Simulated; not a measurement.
# HfO2 (P2_1/c):H_i (bond centre, by O), thermodynamic levels from a 24-atom cell, part 2 of 2

Wanted: the transition levels of a hydrogen interstitial in HfO2 (P2_1/c), from a cell of 24 host atoms with 1 H put in.

Place-levels on PBEsol runs: charge-transition levels and formation energies with image-charge correction and potential alignment at the atomic sites; PAW set soft_1.

So far. Step 3 (Placing the levels, PBEsol, a 2×2×2 shifted mesh): Under PBEsol the gap is 4.07 eV, (+1/0) 4.21 (outside the gap), (0/−1) 1.83 eV; the steps are inverted, so the lowest state changes at (+1/−1) 3.02 eV. Step 5 (place-levels, PBEsol, k-mesh 1x1x1 Gamma): Under PBEsol the gap is 4.07 eV, (+1/0) 4.44 (outside the gap) (with band filling), (0/−1) 1.55 (with band filling) eV; the steps are inverted, so the lowest state changes at (+1/−1) 2.99 eV.

## 6. place-levels, PBEsol, k-mesh 1x1x1 quarter point

The energy is taken again at one point at (¼, ¼, ¼), on the same structure.

qm1.s1/input.yaml reads:

```yaml
crystal:
  checkpoint: "../qm1.relax.run"
  host: checkpoint
total_charge: -1
basis:
  ecutwfc: 420
  xc_grid: 2
hamiltonian:
  xc: pbesol
  pseudopotentials: { kind: paw, paw: { folder: soft_1 }, xc_functional: pbe }
kpoints:
  mp_grid: { grid: [1, 1, 1], shift: [0.25, 0.25, 0.25] }
scf:
  occupations: { method: fixed }
  max_iter: 100
output:
  forces: true
  eigenvalues: true
  charged_corrections:
    epsilon: [[5.04, 0.0, 0.14], [0.0, 5.07, 0.0], [0.14, 0.0, 4.75]]
    static_epsilon: [[20.65, 0.0, 1.35], [0.0, 18.84, 0.0], [1.35, 0.0, 15.26]]
    defect_position: [0.959264, 0.197493, 0.44044]
checkpoint:
  read: "../qm1.relax.run"
  write: "../qm1.s1.run"
  compress: false
  write_wavefunctions: false
  write_every: 100000
```

Run time: 1.8 s. Hardware: 4 threads of Arm Neoverse V2, shared host; peak memory 0.63 GiB; 5.5 s of CPU time.

levels.s1.yaml reads:

```yaml
host:
  run: host.s1.run
  levels_from: { run: edges.s1.run }
states: [qm1.s1.run, q0_M1.s1.run, qp1.s1.run]
geometry_from:
  qm1.s1.run: qm1.relax.run
  q0_M1.s1.run: q0_M1.relax.run
  qp1.s1.run: qp1.relax.run
  host.s1.run: host.relax.run
chemical_potentials:
  H:
    energy: -15.609228
    dataset: "<sha256 of the dataset>"
```

Command:

```sh
dft place-levels levels.s1.yaml -- --threads 4 --pin off --max-ram 15073MiB
```

Numbers of over 12 decimals in the logs are rounded to 6 here.

Output:

```text
(+1/0) 4.250 eV above the valence edge, in the conduction band; not on the lower envelope
[...]
formation energy of charge +1: -1.875 eV with the Fermi level at the valence edge
formation energy of charge 0: +2.375 eV with the Fermi level at the valence edge
formation energy of charge -1: +4.220 eV with the Fermi level at the valence edge
[...]
[... the lines on each state left out ...]
```

The job ended after 0.15 s (4 threads).

Under PBEsol the gap is 4.07 eV, (+1/0) 4.25 (outside the gap), (0/−1) 1.85 eV; the steps are inverted, so the lowest state changes at (+1/−1) 3.05 eV; the stage before (PBEsol, at other k-points) gave a gap of 4.07 eV and levels within 0.30 eV of these.

## 7. Placing the levels, PBEsol, k-mesh 1x1x1 zone corner

The energy is taken again at a 1×1×1 shifted mesh, on the same structure.

qm1.s2/input.yaml, as its differences from qm1.s1/input.yaml of step 6:

```diff
@@ -11,5 +11,5 @@
 kpoints:
-  mp_grid: { grid: [1, 1, 1], shift: [0.25, 0.25, 0.25] }
+  mp_grid: { grid: [1, 1, 1], shift: [0.5, 0.5, 0.5] }
 scf:
-  occupations: { method: fixed }
+  occupations: { method: fermi_dirac, width: 0.01 }
   max_iter: 100
@@ -24,3 +24,3 @@
   read: "../qm1.relax.run"
-  write: "../qm1.s1.run"
+  write: "../qm1.s2.run"
   compress: false
```

Elapsed: 1.8 s, on 4 threads; peak memory 0.62 GiB.

levels.s2.yaml reads:

```yaml
host:
  run: host.s2.run
  levels_from: { run: edges.s2.run }
states: [qm1.s2.run, q0_M1.s2.run, qp1.s2.run]
geometry_from:
  qm1.s2.run: qm1.relax.run
  q0_M1.s2.run: q0_M1.relax.run
  qp1.s2.run: qp1.relax.run
  host.s2.run: host.relax.run
chemical_potentials:
  H:
    energy: -15.609228
    dataset: "<sha256 of the dataset>"
```

Command:

```sh
dft place-levels levels.s2.yaml -- --threads 4 --pin off --max-ram 15073MiB
```

Output:

```text
[...]
formation energy of charge +1: -1.846 eV with the Fermi level at the valence edge
formation energy of charge 0: +2.190 eV with the Fermi level at the valence edge
formation energy of charge -1: +4.314 eV with the Fermi level at the valence edge
[...]
[... the lines on each state left out ...]
```

Run time: 0.15 s. Hardware: 4 threads.

Under PBEsol the gap is 4.07 eV, (+1/0) 4.04, (0/−1) 2.12 eV; the steps are inverted, so the lowest state changes at (+1/−1) 3.08 eV; the stage before (PBEsol, at other k-points) gave a gap of 4.07 eV and levels within 0.28 eV of these.

## 8. Levels against the band edges, PBEsol, k-mesh 2x2x2 Gamma

The energy is taken again at a 2×2×2 Γ-centred mesh, on the same structure.

qm1.s3/input.yaml, as its differences from qm1.s2/input.yaml of step 7:

```diff
@@ -11,3 +11,3 @@
 kpoints:
-  mp_grid: { grid: [1, 1, 1], shift: [0.5, 0.5, 0.5] }
+  mp_grid: { grid: [2, 2, 2] }
 scf:
@@ -24,3 +24,3 @@
   read: "../qm1.relax.run"
-  write: "../qm1.s2.run"
+  write: "../qm1.s3.run"
   compress: false
```

Wall time 7.8 s (4 threads); peak memory 1.4 GiB; 30 s of CPU time.

levels.s3.yaml reads:

```yaml
host:
  run: host.s3.run
  levels_from: { run: edges.s3.run }
states: [qm1.s3.run, q0_M1.s3.run, qp1.s3.run]
geometry_from:
  qm1.s3.run: qm1.relax.run
  q0_M1.s3.run: q0_M1.relax.run
  qp1.s3.run: qp1.relax.run
  host.s3.run: host.relax.run
chemical_potentials:
  H:
    energy: -15.609228
    dataset: "<sha256 of the dataset>"
```

Command:

```sh
dft place-levels levels.s3.yaml -- --threads 4 --pin off --max-ram 15073MiB
```

Output:

```text
(+1/0) 4.217 eV above the valence edge, in the conduction band; not on the lower envelope
[...]
formation energy of charge +1: -1.828 eV with the Fermi level at the valence edge
formation energy of charge 0: +2.390 eV with the Fermi level at the valence edge
formation energy of charge -1: +4.221 eV with the Fermi level at the valence edge
[...]
[... the lines on each state left out ...]
```

It took 0.15 s on 4 threads.

Under PBEsol the gap is 4.07 eV, (+1/0) 4.22 (outside the gap), (0/−1) 1.83 eV; the steps are inverted, so the lowest state changes at (+1/−1) 3.02 eV; the stage before (PBEsol, at other k-points) gave a gap of 4.07 eV and levels within 0.29 eV of these.

## 9. Placing the levels, PBEsol, k-mesh 3x3x3 Gamma

The energy is taken again at a 3×3×3 Γ-centred mesh, on the same structure.

qm1.s4/input.yaml, as its differences from qm1.s3/input.yaml of step 8:

```diff
@@ -11,3 +11,3 @@
 kpoints:
-  mp_grid: { grid: [2, 2, 2] }
+  mp_grid: { grid: [3, 3, 3] }
 scf:
@@ -24,3 +24,3 @@
   read: "../qm1.relax.run"
-  write: "../qm1.s3.run"
+  write: "../qm1.s4.run"
   compress: false
```

Wall time 31 s (4 threads); peak memory 1.6 GiB.

levels.s4.yaml reads:

```yaml
host:
  run: host.s4.run
  levels_from: { run: edges.s4.run }
states: [qm1.s4.run, q0_M1.s4.run, qp1.s4.run]
geometry_from:
  qm1.s4.run: qm1.relax.run
  q0_M1.s4.run: q0_M1.relax.run
  qp1.s4.run: qp1.relax.run
  host.s4.run: host.relax.run
chemical_potentials:
  H:
    energy: -15.609228
    dataset: "<sha256 of the dataset>"
```

Command:

```sh
dft place-levels levels.s4.yaml -- --threads 4 --pin off --max-ram 15073MiB
```

Output:

```text
(+1/0) 4.212 eV above the valence edge, in the conduction band; not on the lower envelope
[...]
formation energy of charge +1: -1.830 eV with the Fermi level at the valence edge
formation energy of charge 0: +2.382 eV with the Fermi level at the valence edge
formation energy of charge -1: +4.221 eV with the Fermi level at the valence edge
[...]
[... the lines on each state left out ...]
```

Wall time 0.17 s (4 threads).

Under PBEsol the gap is 4.07 eV, (+1/0) 4.21 (outside the gap), (0/−1) 1.84 eV; the steps are inverted, so the lowest state changes at (+1/−1) 3.03 eV; the stage before (PBEsol, at other k-points) gave a gap of 4.07 eV and levels within 0.01 eV of these.

## 10. Cost and result

Levels between neighbouring charges, in eV above each run's own valence top:

```
                            gap (eV)  (+1/0)  (0/−1)  CPU time a state at this stage (restarts are quicker than cold starts)
PBEsol, 2×2×2 shifted mesh      4.07    4.21    1.83                                                                    61 s
        k-mesh 1x1x1 Gamma      4.07    4.44    1.55                                                                   8.7 s
k-mesh 1x1x1 quarter point      4.07    4.25    1.85                                                                   6.9 s
  k-mesh 1x1x1 zone corner      4.07    4.04    2.12                                                                     8 s
        k-mesh 2x2x2 Gamma      4.07    4.22    1.83                                                                    42 s
        k-mesh 3x3x3 Gamma      4.07    4.21    1.84                                                                   3 min
```

Cost of the single points in the series (mean over the states), on Arm Neoverse V2, shared host:

```
                   setting  threads  wall time  peak memory (GiB)  SCF cycles  plane waves
        k-mesh 1x1x1 Gamma        4      2.6 s               0.66           9         5373
k-mesh 1x1x1 quarter point        4      2.1 s               0.82           2         5373
  k-mesh 1x1x1 zone corner        4      2.4 s               0.77           8         5373
        k-mesh 2x2x2 Gamma        4       11 s                1.6           8         5373
        k-mesh 3x3x3 Gamma        4       46 s                1.9           9         5373
```

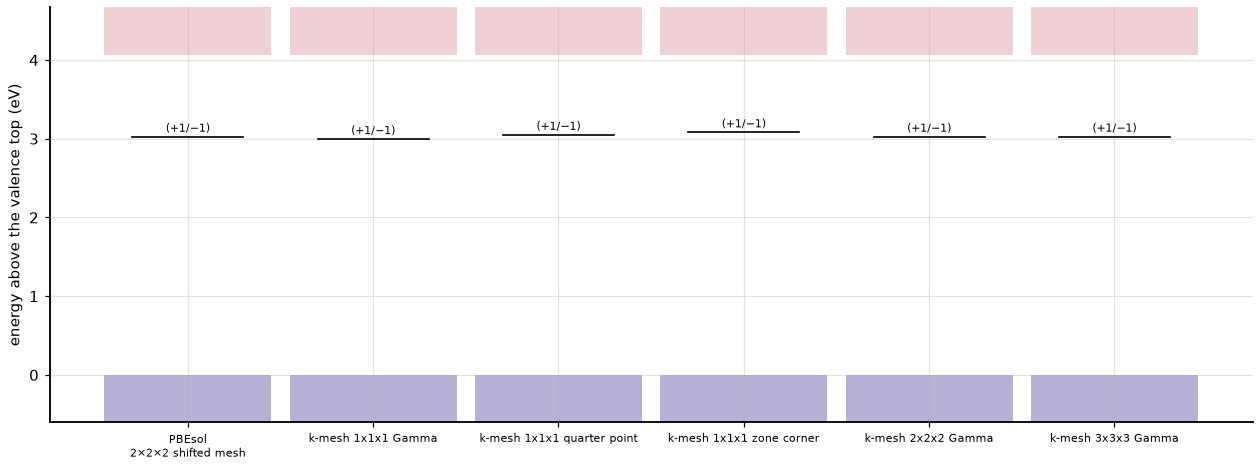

Levels between stable charges at each rung, each against its own band edges (shaded).

## 11. Summary of results

* gap of the host: 4.07 eV (PBEsol)
* level (plus 1/0): 4.21 eV above the valence top, past the conduction bottom, not a change between lowest states
* level (0/minus 1): 1.83 eV above the valence top, not a change between lowest states
* level (plus 1/minus 1): 3.02 eV above the valence top
* lowest of the charges placed, just above the valence top (0.02 eV): +1
* lowest of the charges placed, just below the conduction bottom (0.02 eV): −1
* lowest formation energy at mid-gap of the charges run, elemental references: 0.20 eV

In words: Of the charges placed (−1, 0 and +1), the lowest changes at 3.02 eV (+1/−1) above the valence top, in a gap of 4.07 eV. (+1/−1) passes over charge 0, which lies 1.19 eV above the two there; a lower structure or spin state of it, if missed, would change that. Charges above +1 and below −1 were not placed, so these runs say nothing of levels that involve them. States placed: +1 at 0 μB; 0 at 1 μB; −1 at 0 μB. Other spin states or structures, where not listed, weren't placed. Against the last setting (k-mesh 3x3x3 Gamma) the levels differ by up to 0.29 eV at k-mesh 1x1x1 Gamma, 0.04 eV at k-mesh 1x1x1 quarter point, 0.29 eV at k-mesh 1x1x1 zone corner, 0.01 eV at k-mesh 2x2x2 Gamma; coarse members of the series are not the defect's levels. At charge −1, 0 and +1 the atom put in ends up to 2.1 Å from its starting place, so the name tells the start alone and the levels can join different sites. H is taken at its element; compounds, which aren't counted here, bound the chemical potentials and would shift these formation energies. Going from one point at (¼, ¼, ¼) to a 2×2×2 shifted mesh moves the levels that carry no band-filling term by up to 0.04 eV and formation energies against the elements by up to 0.05 eV. The program doubts the alignment of potentials for at least one state, a sign that the cell is small. Limits: the images are only 6.7 Å apart; PBEsol makes the gap too small and tends to spread out bound carriers; where a gas molecule sets a chemical potential or the host's formation energy, its binding is uncorrected; spin–orbit coupling, which can matter with heavy atoms, is left out; force components of up to 0.37 eV/Å remain in a run at the final settings.

[Logs are printed without paths, hosts, clocks, repeated set-up lines and the standing remarks that a program may print on its own settings, such as how far it seeks lower states.]

[Hosts, paths, dates, database ids (printed as entryN), source tags and the programs' standing remarks are cut or masked in the printed files.]

[Where a table of states has a column of steps, it counts the stored structures, which are thinned; the runs took as many ionic steps or more.]

[A defect's name tells the site on which it was built; relaxed atoms can leave that site.]

[For some hosts the program warned that the k-mesh of the response run may be too coarse for force constants and the static dielectric constant; such warnings are not shown here.]
